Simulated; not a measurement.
GaBrCl2: single-point calculation

GaBrCl2, computed with RKS SPW92 (LDA)/def2-TZVPP.

The geometry comes from this level: PBE0-D4/def2-TZVP.

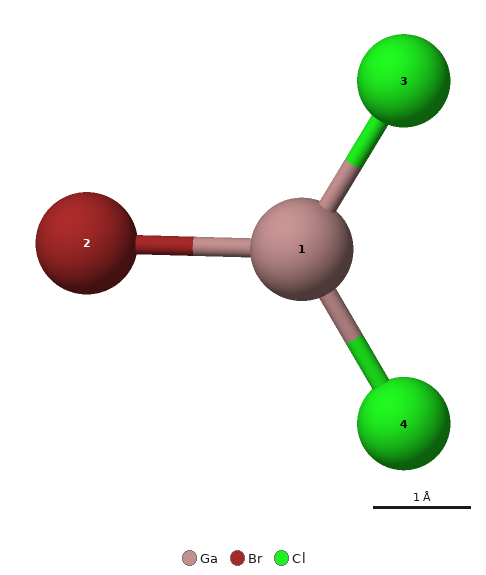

Fig. 1: The structure (ball-and-stick view, seen at a tilt; atoms are numbered from 1 in the order of the input). Sticks mark near contacts. Bond lengths as drawn: Br–Ga 2.25 Å and Cl–Ga 2.11 Å.

**Input file**
```yaml
crystal:
  periodic: [false, false, false]
  atoms:
    - {symbol: Ga, position_ang: [0.876658, -0.186890, -0.020533]}
    - {symbol: Br, position_ang: [1.267871, 1.917354, -0.729640]}
    - {symbol: Cl, position_ang: [0.532702, -1.739243, -1.414697]}
    - {symbol: Cl, position_ang: [0.849867, -0.631781, 2.046627]}
basis:
  gaussian: {orbitals: def2-TZVPP}
hamiltonian: {xc: lda}
```

Hardware: 8 threads of Arm Neoverse V2, 23 GiB of memory available, shared host.

Command:
```bash
dft run in.yaml --threads 8 --pin off --events-out ev --progress --plain --max-ram 19148MiB
```

**The program's output**
```
Functional definition: SPW92
  name "SPW92"
  cite "Dirac, Proc. Camb. Phil. Soc. 26, 376 (1930) doi:10.1017/S0305004100016108"
  cite "Slater, Phys. Rev. 81, 385 (1951) doi:10.1103/PhysRev.81.385"
  cite "Perdew & Wang, Phys. Rev. B 45, 13244 (1992) doi:10.1103/PhysRevB.45.13244"
  exchange = slater_x
  correlation = pw_c
1332 factors; their error is unknown
mean field evaluation 1: about -147213.0440 eV, gradient 4.4e1 eV
mean field evaluation 2: about -147208.7868 eV, gradient 7.5e1 eV
mean field evaluation 4: about -147215.1827 eV, gradient 3.0e0 eV
mean field evaluation 8: about -147215.1546 eV, gradient 1.1e-1 eV
mean field evaluation 16: about -147215.1546 eV, gradient 4.4e-5 eV
mean field -147215.15456470 eV, -5410.0571442372 hartree, gradient 4.4e-5 eV, S^2 0.000000; 0 other end points of the search recorded, 0 dependent functions left out
reference -147215.15459799 eV, -5410.0571454604 hartree; 50, 50 occupied and 130, 130 virtual orbitals, 1332 factors
Total energy: -147215.15459799 eV, -5410.0571454604 hartree
```

**Key numbers**

| quantity | value |
| --- | --- |
| outcome | converged |
| total energy | −147215.1546 eV |
| SCF solution under orbital rotations | stable |
| peak memory | 0.51 GiB |

The run behind this (4 atoms in its input) took 0.5 s of wall time on 8 threads of Arm Neoverse V2. The machine was shared with other jobs. The program was a development build.
